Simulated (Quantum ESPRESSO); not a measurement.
# Density of states of ZnCu by LDA and PBEsol

ZnCu (space group Pm3̄m, No. 221), with a = 2.945 Å. The same cell was run in Quantum ESPRESSO with LDA and PBEsol. Each set counts from its own Fermi level. Curves are smoothed (Gaussian, σ = 0.1 eV).

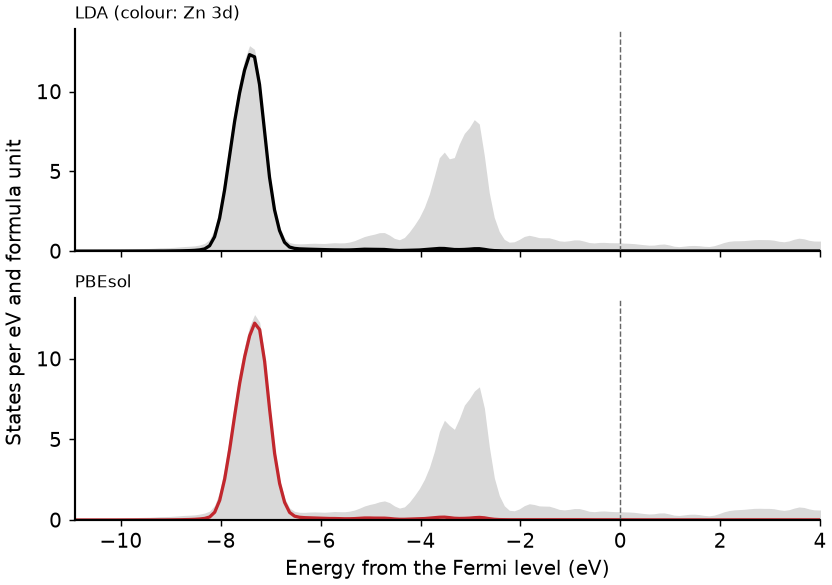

Means are taken over the group of filled bands that holds most of a shell.

```
 level  states at the Fermi level (per eV and formula unit)  mean energy of filled Zn 3d (eV)  mean energy of filled Cu 3d (eV)
   LDA                                                 0.54                             −7.30                             −3.24
PBEsol                                                 0.54                             −7.22                             −3.21
```

The mean energies in the table differ by less than 0.1 eV.

Values given without a source come from calculations.

Wall times in the study that this comes from, which may hold more runs than are used here (ZnCu, 2 atoms, k-mesh 14×14×14, cutoff 544.2 eV), all on 4 MPI ranks of Arm Neoverse V2, shared host:

| program | run | level | wall time |
| --- | --- | --- | --- |
| Quantum ESPRESSO's pw.x | SCF | LDA | 11 s |
| Quantum ESPRESSO's projwfc.x | projections | LDA | 2 s |
| Quantum ESPRESSO's pw.x | SCF | PBEsol | 11 s |
| Quantum ESPRESSO's projwfc.x | projections | PBEsol | 1.9 s |

Each time is that of one step. Some steps read the files of earlier runs, which need not all be listed here.

[This study's Quantum ESPRESSO runs used version 7.5.]
